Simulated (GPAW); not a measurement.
# NaF (Villiaumite): what the settings do to the optical spectrum

Aim: to see which settings the spectrum of NaF (Villiaumite) depends on, and what each costs.

Main program and level: GPAW 26.7.0; DFT, LDA, plane-wave PAW (GPAW data sets), scalar-relativistic, RPA, optical limit.

### Step 1. The structure

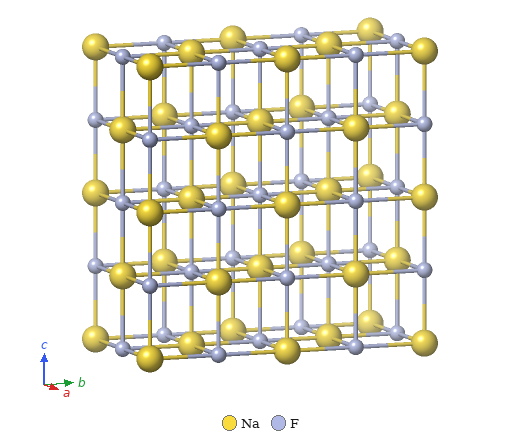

Start, viewed slightly off an axis; sodium yellow, fluorine light blue. 1×2×2 cells are drawn. This picture shows the conventional cell, with its axes. Some periodic images of atoms are drawn too.

Coordinates:

```cif
data_structure
_symmetry_space_group_name_H-M 'Fm-3m'
_symmetry_Int_Tables_number 225
_cell_length_a 4.6400
_cell_length_b 4.6400
_cell_length_c 4.6400
_cell_angle_alpha 90.000
_cell_angle_beta 90.000
_cell_angle_gamma 90.000
_cell_volume 99.90
loop_
_atom_site_label
_atom_site_type_symbol
_atom_site_symmetry_multiplicity
_atom_site_Wyckoff_symbol
_atom_site_fract_x
_atom_site_fract_y
_atom_site_fract_z
_atom_site_occupancy
Na1 Na 4 a 0.00000 0.00000 0.00000 1
F1 F 4 b 0.50000 0.00000 0.00000 1
```

### Step 2. Ground state

The self-consistent density comes first; it also tells whether there is a gap, which decides the occupations and the need for a Drude term.

This step: DFT, LDA, plane-wave PAW (GPAW data sets), scalar-relativistic, ground state (GPAW 26.7.0).

The input, gs.py:

```python
from ase import Atoms
from ase.dft.bandgap import bandgap
from gpaw import GPAW, PW, FermiDirac

atoms = Atoms(['Na', 'F'],
              cell=[[0.000000000000, 2.320000000000, 2.320000000000],
                    [2.320000000000, 0.000000000000, 2.320000000000],
                    [2.320000000000, 2.320000000000, 0.000000000000]],
              scaled_positions=[[0.000000000000, 0.000000000000, 0.000000000000],
                                [0.500000000000, 0.500000000000, 0.500000000000]],
              pbc=[True, True, True])
atoms.calc = GPAW(mode=PW(400), xc='LDA', kpts={'size': (8, 8, 8), 'gamma': True},
                  occupations=FermiDirac(0.05), maxiter=150, txt='gs.txt')
print('energy (eV)', atoms.get_potential_energy())
print('Fermi level (eV)', atoms.calc.get_fermi_level())
print('valence electrons', atoms.calc.get_number_of_electrons())
print('gap (eV)', bandgap(atoms.calc, output=None)[0])
print('direct gap (eV)', bandgap(atoms.calc, direct=True, output=None)[0])
atoms.calc.write('gs.gpw')
```

Started as:

```sh
OMP_NUM_THREADS=1 python gs.py
```

Numbers of over 12 decimals in the logs are rounded to 6 here.

Log:

```text
__  _  _
 | _ |_)|_||  |
 |__||  | ||/\| - 26.7.0

Versions:
  Python: 3.12.14
  ASE:    3.29.0
  Numpy:  2.5.5
  Scipy:  1.18.1
  Libxc:  7.0.0

Input parameters:
  mode=PW(ecut=400.0),
  kpts=MonkhorstPack(size=(8, 8, 8), gamma=True),
  maxiter=150,
  occupations=Occupations(name='fermi-dirac', width=0.05, fixmagmom=False),
  xc=XC(name='LDA')

Diagonalizing LCAO Hamiltonian
Converting LCAO to pw mode

[...]
|          1 |       -20.952 |     2.000 |
|          2 |       -20.952 |     2.000 |
[...]
|          9 |        24.530 |     0.000 |
|         10 |        24.530 |     0.000 |

Gap: 5.912 eV
Transition (v -> c):
  (s=0, k=0, n=6, [0.00, 0.00, 0.00]) -> (s=0, k=0, n=7, [0.00, 0.00, 0.00])
No difference between direct/indirect transitions

--- standard output ---
energy (eV) -8.153554
Fermi level (eV) -0.204313
valence electrons 14.0
gap (eV) 5.911788
direct gap (eV) 5.911788
[key lines of the parts left out:]
Converged in 8 steps
Free energy:      -8.153554
dipole moment: (-4.363573, -4.363573, -4.363573)  # |e|*Ang
```

Wall time 3.1 s (1 thread of Arm Neoverse V2, shared host); peak memory 0.12 GiB.

Read-outs, printed or worked out from the files:

```
energy                 : -8.154 eV
Fermi energy           : -0.2043 eV
gap on the k-mesh      : 5.912 eV
direct gap on the mesh : 5.912 eV
electrons              : 14
```

There is a gap, 5.91 eV on this mesh (points off the mesh can give less), so no carriers' term is needed.

### Step 3. Bands for the response

The response needs many more empty bands than the density does.

This step: DFT, LDA, plane-wave PAW (GPAW data sets), scalar-relativistic, bands at fixed density (GPAW 26.7.0).

The input, nscf.py:

```python
from ase.dft.bandgap import bandgap
from gpaw import GPAW, FermiDirac

calc = GPAW('gs.gpw').fixed_density(kpts={'size': (16, 16, 16), 'gamma': True}, nbands=28, convergence={'bands': 22},
                                    occupations=FermiDirac(0.001), txt='nscf.txt')
print('gap (eV)', bandgap(calc, output=None)[0])
print('direct gap (eV)', bandgap(calc, direct=True, output=None)[0])
print('top band over the Fermi level (eV)', min(calc.get_eigenvalues(kpt=k)[21] for k in range(len(calc.get_ibz_k_points()))) - calc.get_fermi_level())
calc.write('full.gpw', mode='all')
```

Started as:

```sh
OMP_NUM_THREADS=1 python nscf.py
```

Log:

```text
Diagonalizing LCAO Hamiltonian
Converting LCAO to pw mode
convergence criteria:
- Maximum integral of absolute [eigenst]ate change: 4e-08 eV^2 / valence electron
maximum number of iterations: 150

SCF iterations
|iter     |      energy | eigst |  dens |
|iter:   1||             | +3.04 |       |
|iter:   2||             | +1.08 |       |
|iter:   3||             | -1.48 |       |
|iter:   4||             | -3.26 |       |
|iter:   5||             | -5.12 |       |
|iter:   6||             | -6.56 |       |
|iter:   7||             | -7.48c|       |
SCF steps: 7
  __  _  _
 | _ |_)|_||  |
 |__||  | ||/\| - 26.7.0

Versions:
  Python: 3.12.14
  ASE:    3.29.0
  Numpy:  2.5.5
  Scipy:  1.18.1
  Libxc:  7.0.0

Input parameters:
  mode=PW(ecut=400.0),
  convergence={'bands': 22},
  gpts=array([16, 16, 16]),
  kpts=MonkhorstPack(size=(16, 16, 16), gamma=True),
  maxiter=150,
  nbands=28,
  occupations=Occupations(name='fermi-dirac', width=0.001, fixmagmom=False),
  parallel={},
  xc=XC(name='LDA')

--- standard output ---
gap (eV) 5.911788
direct gap (eV) 5.911788
top band over the Fermi level (eV) 36.795133
```

Elapsed: 21 s, on 1 thread; peak memory 0.17 GiB.

### Step 4. Dielectric function, RPA

Local fields let the induced charge screen the field inside the cell, which as a rule lowers ε, most along directions where the density is uneven.

This step: DFT, LDA, plane-wave PAW (GPAW data sets), scalar-relativistic, RPA, optical limit (GPAW 26.7.0).

The input, df.py:

```python
from gpaw.response.df import DielectricFunction

df = DielectricFunction('full.gpw', frequencies={'type': 'nonlinear', 'domega0': 0.03, 'omega2': 8},
                        ecut=50,
                        eta=0.1,
                        nbands=22,
                        txt='df.txt')
for direction in ['x']:
    df.get_dielectric_function(xc='RPA', direction=direction, filename=f'df_{direction}.csv')
```

Started as:

```sh
OMP_NUM_THREADS=1 python df.py
```

Log:

```text
Using integrator: PointIntegrator
NonLinearFrequencyDescriptor(from 0.000 to 68.379 eV, 503 points)
Nonperiodic BCs:  [False False False]
Using integrator: PointIntegrator
NonLinearFrequencyDescriptor(from 0.000 to 68.379 eV, 503 points)
Nonperiodic BCs:  [False False False]

Calculating chi0 body with:
    Ground state adapter containing:
    Number of spins: 1
    Number of kpoints: 4096
    Number of irreducible kpoints: 145
    Number of completely occupied states: 7
    Number of partially occupied states: 7

    Linear response parametrization:
    q_c: [0.0, 0.0, 0.0]
[...]
Calculating chi0 optical extensions with:
    Ground state adapter containing:
    Number of spins: 1
    Number of kpoints: 4096
    Number of irreducible kpoints: 145
    Number of completely occupied states: 7
    Number of partially occupied states: 7

    Linear response parametrization:
    Number of frequency points: 503
    Planewave cutoff: 50.0
    Number of bands: 22
    Number of planewaves: 15
    Broadening (eta): 0.1
Integrating chi0 head and wings.

Symmetries of q_c:
    Direct symmetries (Uq -> q): 48
    Indirect symmetries (TUq -> q): 0
In total 48 allowed symmetries.

145 groups of equivalent kpoints. 96.4599609375% reduction.

Integral kind: spectral function wings
```

Run time: 4.9 s. Hardware: 1 thread; peak memory 0.2 GiB.

This step gave:

| Property | Result |
| --- | --- |
| electronic dielectric constant ε∞, mean over x, y and z (by symmetry where fewer were run) | 1.824 |
| main peak of Im epsilon, first axis | 13.47 eV |
| centre of weight of the strongest loss peak in the window | 20.75 eV |

The Im ε, E ∥ x has structure finer than the step of the table below, so its rows give means over 2 eV, whole bins alone (the curve runs from 0 to 25.0 eV). Peaks (eV: height): 7.5: 0.837, 9.2: 0.920, 9.9: 1.01, 10.6: 1.22, 13.5: 1.78, 20.1: 1.21.

Values under the direct gap are tails of Lorentzian lines. The Im ε, E ∥ x by photon energy; means over each step:

| photon energy (eV) | Im ε, E ∥ x |
| --- | --- |
| 2 | 0.00278 |
| 4 | 0.00905 |
| 6 | 0.260 |
| 8 | 0.701 |
| 10 | 0.905 |
| 12 | 0.752 |
| 14 | 1.19 |
| 16 | 0.708 |
| 18 | 0.668 |
| 20 | 0.871 |
| 22 | 0.440 |

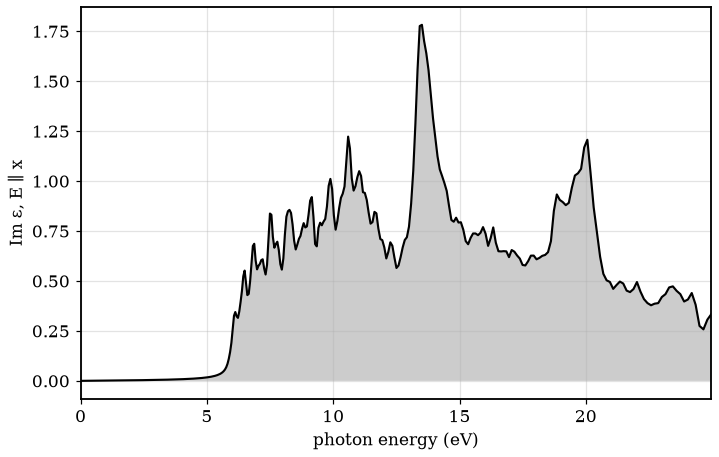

Im ε, E ∥ x against photon energy.

### Step 5. Local-field cutoff, 130 eV

Local fields come from the short-wavelength part of the response; the cutoff sets how many plane waves describe it.

Edit df.py of step 4 so:

```diff
@@ -3,3 +3,3 @@
 df = DielectricFunction('full.gpw', frequencies={'type': 'nonlinear', 'domega0': 0.03, 'omega2': 8},
-                        ecut=50,
+                        ecut=130,
                         eta=0.1,
```

Started as:

```sh
OMP_NUM_THREADS=1 python df.py
```

Log:

```text
Using integrator: PointIntegrator
NonLinearFrequencyDescriptor(from 0.000 to 68.379 eV, 503 points)
Nonperiodic BCs:  [False False False]
Using integrator: PointIntegrator
NonLinearFrequencyDescriptor(from 0.000 to 68.379 eV, 503 points)
Nonperiodic BCs:  [False False False]

Calculating chi0 body with:
    Ground state adapter containing:
    Number of spins: 1
    Number of kpoints: 4096
    Number of irreducible kpoints: 145
    Number of completely occupied states: 7
    Number of partially occupied states: 7

    Linear response parametrization:
    q_c: [0.0, 0.0, 0.0]
[...]
Calculating chi0 optical extensions with:
    Ground state adapter containing:
    Number of spins: 1
    Number of kpoints: 4096
    Number of irreducible kpoints: 145
    Number of completely occupied states: 7
    Number of partially occupied states: 7

    Linear response parametrization:
    Number of frequency points: 503
    Planewave cutoff: 130.0
    Number of bands: 22
    Number of planewaves: 65
    Broadening (eta): 0.1
Integrating chi0 head and wings.

Symmetries of q_c:
    Direct symmetries (Uq -> q): 48
    Indirect symmetries (TUq -> q): 0
In total 48 allowed symmetries.

145 groups of equivalent kpoints. 96.4599609375% reduction.

Integral kind: spectral function wings
```

Elapsed: 6 s, on 1 thread; peak memory 0.29 GiB.

Read-outs, printed or worked out from the files:

- electronic dielectric constant ε∞, mean over x, y and z (by symmetry where fewer were run): 1.817
- main peak of Im epsilon, first axis: 13.48 eV
- centre of weight of the strongest loss peak in the window: 20.74 eV

The Im ε has structure finer than the step of the table below, so its rows give means over 2 eV, whole bins alone (the curve runs from 0 to 25.0 eV). Peaks (eV: height): base run 7.5: 0.837, 9.2: 0.920, 9.9: 1.01, 10.6: 1.22, 13.5: 1.78, 20.1: 1.21; local-field cutoff, 130 eV 7.6: 0.780, 9.2: 0.903, 9.9: 1.01, 10.6: 1.25, 13.5: 1.78, 20.1: 1.20.

The runs together. The Im ε by photon energy; means over each step:

| photon energy (eV) | base run | local-field cutoff, 130 eV |
| --- | --- | --- |
| 2 | 0.00278 | 0.00269 |
| 4 | 0.00905 | 0.00865 |
| 6 | 0.260 | 0.239 |
| 8 | 0.701 | 0.659 |
| 10 | 0.905 | 0.909 |
| 12 | 0.752 | 0.805 |
| 14 | 1.19 | 1.19 |
| 16 | 0.708 | 0.700 |
| 18 | 0.668 | 0.661 |
| 20 | 0.871 | 0.865 |
| 22 | 0.440 | 0.434 |

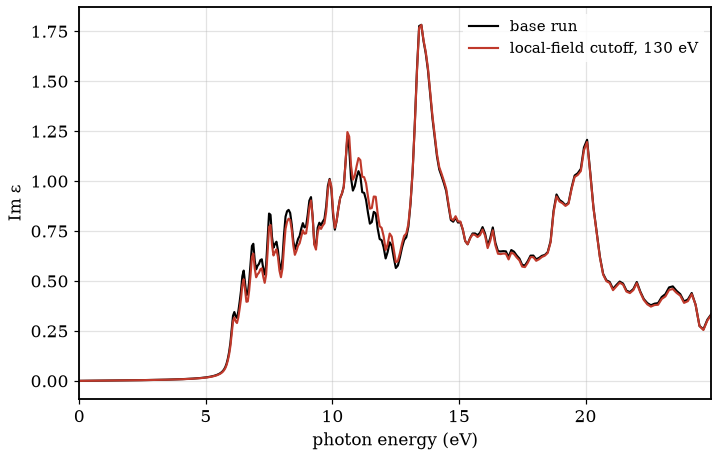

Im ε, plotted against photon energy.

ε∞ stays at 1.82, the main peak stays at 13.5 eV and the centre of weight of the strongest loss peak stays at 20.7 eV, at about the same cost with the bands' step included (this step alone took 6 s, against 4.9 s).

### Step 6. Tetrahedron sum

Tetrahedron integration interpolates energies linearly between mesh points.

Edit df.py of step 5 so:

```diff
@@ -3,5 +3,6 @@
 df = DielectricFunction('full.gpw', frequencies={'type': 'nonlinear', 'domega0': 0.03, 'omega2': 8},
-                        ecut=130,
+                        ecut=50,
                         eta=0.1,
                         nbands=22,
+                        integrationmode='tetrahedron integration',
                         txt='df.txt')
```

Started as:

```sh
OMP_NUM_THREADS=1 python df.py
```

Log:

```text
Using integrator: TetrahedronIntegrator
NonLinearFrequencyDescriptor(from 0.000 to 68.379 eV, 503 points)
Nonperiodic BCs:  [False False False]
Using integrator: TetrahedronIntegrator
NonLinearFrequencyDescriptor(from 0.000 to 68.379 eV, 503 points)
Nonperiodic BCs:  [False False False]

Calculating chi0 body with:
    Ground state adapter containing:
    Number of spins: 1
    Number of kpoints: 4096
    Number of irreducible kpoints: 145
    Number of completely occupied states: 7
    Number of partially occupied states: 7

    Linear response parametrization:
[...]
Calculating chi0 optical extensions with:
    Ground state adapter containing:
    Number of spins: 1
    Number of kpoints: 4096
    Number of irreducible kpoints: 145
    Number of completely occupied states: 7
    Number of partially occupied states: 7

    Linear response parametrization:
    Number of frequency points: 503
    Planewave cutoff: 50.0
    Number of bands: 22
    Number of planewaves: 15
    Broadening (eta): 0.1
Integrating chi0 head and wings.

Symmetries of q_c:
    Direct symmetries (Uq -> q): 48
    Indirect symmetries (TUq -> q): 0
In total 48 allowed symmetries.

145 groups of equivalent kpoints. 96.4599609375% reduction.
```

It took 6.6 s on 1 thread; peak memory 0.21 GiB.

This step gave:

```
electronic dielectric constant ε∞, mean over x, y and z (by symmetry where fewer were run) : 1.822
```

The tetrahedron sum gives smoother curves; where it departs from the point sum, at least one of the two isn't converged on this mesh.

The Im ε has structure finer than the step of the table below, so its rows give means over 2 eV, whole bins alone (the curve runs from 0 to 25.0 eV). Peaks (eV: height): base run 7.5: 0.837, 9.2: 0.920, 9.9: 1.01, 10.6: 1.22, 13.5: 1.78, 20.1: 1.21; tetrahedron sum 10.7: 1.09, 13.5: 1.77, 19.9: 1.19.

The runs together. Im ε against photon energy; means over each step:

| photon energy (eV) | base run | tetrahedron sum |
| --- | --- | --- |
| 2 | 0.00278 | 0.00273 |
| 4 | 0.00905 | 0.00875 |
| 6 | 0.260 | 0.241 |
| 8 | 0.701 | 0.707 |
| 10 | 0.905 | 0.911 |
| 12 | 0.752 | 0.763 |
| 14 | 1.19 | 1.17 |
| 16 | 0.708 | 0.715 |
| 18 | 0.668 | 0.666 |
| 20 | 0.871 | 0.868 |
| 22 | 0.440 | 0.442 |

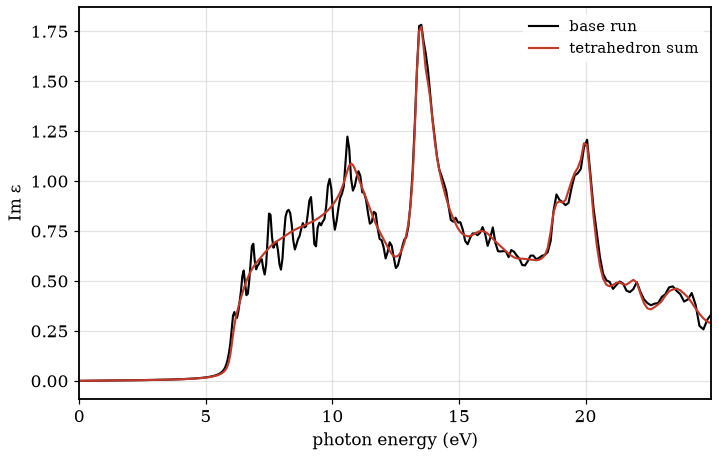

Im ε against photon energy.

ε∞ stays at 1.82, the main peak stays at 13.5 eV and the centre of weight of the strongest loss peak stays at 20.7 eV, at about the same cost with the bands' step included (this step alone took 6.6 s, against 4.9 s).

### Step 7. One more variant

In this try the input is made faulty on purpose, to show what that does.

The input, df.py:

```python
from gpaw.response.df import DielectricFunction

df = DielectricFunction('full.gpw', frequencies={'type': 'nonlinear', 'domega0': 0.03, 'omega2': 8},
                        ecut=1,
                        eta=0.1,
                        nbands=22,
                        txt='df.txt')
for direction in ['x']:
    df.get_dielectric_function(xc='RPA', direction=direction, filename=f'df_{direction}.csv')
```

Started as:

```sh
OMP_NUM_THREADS=1 python df.py
```

Log:

```text
Using integrator: PointIntegrator
NonLinearFrequencyDescriptor(from 0.000 to 68.379 eV, 503 points)
Nonperiodic BCs:  [False False False]
Using integrator: PointIntegrator
NonLinearFrequencyDescriptor(from 0.000 to 68.379 eV, 503 points)
Nonperiodic BCs:  [False False False]

Calculating chi0 body with:
    Ground state adapter containing:
    Number of spins: 1
    Number of kpoints: 4096
    Number of irreducible kpoints: 145
    Number of completely occupied states: 7
    Number of partially occupied states: 7

    Linear response parametrization:
    q_c: [0.0, 0.0, 0.0]
    Number of frequency points: 503
    Planewave cutoff: 1.0
    Number of bands: 22
    Number of planewaves: 1
    Broadening (eta): 0.1

Integrating chi0 body.

Symmetries of q_c:
    Direct symmetries (Uq -> q): 48
    Indirect symmetries (TUq -> q): 0
In total 48 allowed symmetries.

145 groups of equivalent kpoints. 96.4599609375% reduction.

Integral kind: spectral function

Calculating chi0 optical extensions with:
    Ground state adapter containing:
    Number of spins: 1
    Number of kpoints: 4096
    Number of irreducible kpoints: 145
    Number of completely occupied states: 7
    Number of partially occupied states: 7

    Linear response parametrization:
    Number of frequency points: 503
    Planewave cutoff: 1.0
    Number of bands: 22
    Number of planewaves: 1
    Broadening (eta): 0.1
Integrating chi0 head and wings.

Symmetries of q_c:
    Direct symmetries (Uq -> q): 48
    Indirect symmetries (TUq -> q): 0
In total 48 allowed symmetries.

145 groups of equivalent kpoints. 96.4599609375% reduction.

Integral kind: spectral function wings
```

Wall time 5.9 s (1 thread); peak memory 0.2 GiB.

The run finished. A setting was moved off its sound value on purpose, so it serves as a test and not as the result.

The fault put into the input: a local-field cutoff so low that hardly any G vector is left.

The base run's input doesn't have this fault.

ε∞ goes from 1.82 to 1.89, the main peak goes from 13.5 to 13.4 eV and the centre of weight of the strongest loss peak goes from 20.7 to 20.6 eV, at about the same cost with the bands' step included (this step alone took 5.9 s, against 4.9 s).

[end of part 1 of 2]

[Machine, clock and banner lines and Python warnings are left out of the logs.]

[Logs are printed without paths, hosts, clocks, repeated set-up lines and the standing remarks that a program may print on its own settings, such as how far it seeks lower states.]

[Hosts, paths, dates, database ids (printed as entryN), source tags and the programs' standing remarks are cut or masked in the printed files.]
